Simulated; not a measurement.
# Energies of collinear orders in SrMn₂P₂

SrMn₂P₂ in the trigonal space group P3̄m1, with a = 3.852 Å and c = 7.126 Å. Several collinear patterns were run to self-consistency, and a Heisenberg model was made from the exchange couplings of one of them. Level: PBE.

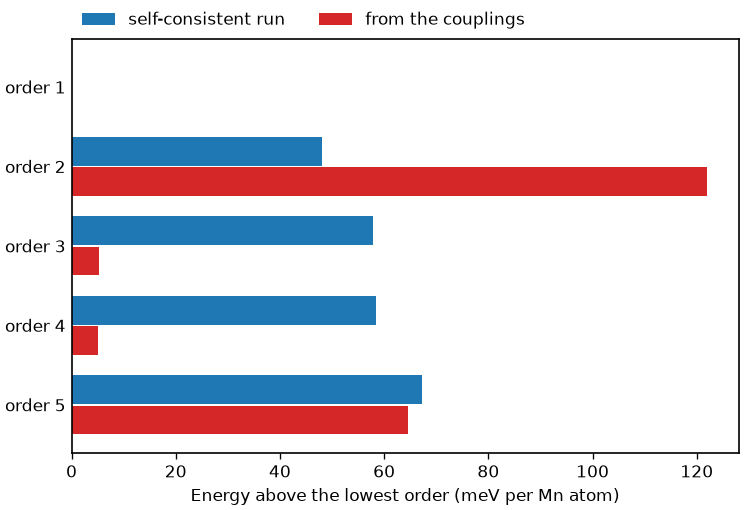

The table tells how many Mn neighbours at a given distance are antiparallel, for the strongest couplings that tell these orders apart (J in meV). Turning one neighbour from parallel to antiparallel adds 2J to the energy per atom. Other couplings, not listed, change the energies by up to 4.17 meV.

| order | of 3 at 2.74 Å (J = −21.9) | of 6 at 3.85 Å (J = −3.70) | of 3 at 4.73 Å (J = 3.04) | of 3 at 5.96 Å (J = −1.02) | of 6 at 6.10 Å (J = −0.81) | self-consistent (meV) | from couplings (meV) |
| --- | --- | --- | --- | --- | --- | --- | --- |
| order 1 | 3 | 0 | 3 | 3 | 6 | 0.00 | 0.00 |
| order 2 | 0 | 0 | 0 | 3 | 0 | 48.0 | 122.0 |
| order 3 | 2 | 4 | 0 | 2 | 4 | 57.9 | 5.32 |
| order 4 | 2 | 4 | 0 | 1 | 4 | 58.5 | 5.17 |
| order 5 | 1 | 4 | 3 | 2 | 2 | 67.4 | 64.5 |

Of the five collinear orders, order 1 is lowest, 48.0 meV under order 2. By the couplings that comes mainly from the neighbours at 2.74 Å, of which 3 point the other way in order 1 and none in order 2. Order 5 costs the most, 67.4 meV. Other patterns weren't tried. A model of fixed couplings doesn't carry over well here: taken from small rotations in the lowest state, they are off by up to 74.0 meV, and they change the sequence of the orders. The measured Néel temperature is about 53 K (arXiv:2105.02394); whether that order has the same pattern isn't checked here. The cell is a computed one from the Materials Project, not a measured one.

Wall times of the underlying runs (PBE, spin-polarised, SrMn2P2, cutoff 420 eV), all on 4 threads of Arm Neoverse V2, shared host:

| run | atoms | k-mesh | runs | wall time |
| --- | --- | --- | --- | --- |
| SCF | 10 | 13×13×13 | 2 | 1.9 to 2.1 min each |
| SCF | 10 | 14×7×6 | 1 | 42 s |
| SCF | 10 | 14×14×3 | 1 | 13 s |
| SCF | 5 | 14×14×6 | 1 | 19 s |
| SCF, exchange couplings and bands, from a saved state | 5 | 14×14×6 | 1 | 26 min |

Each time is that of one step. Some steps read the files of earlier runs, which need not all be listed here.
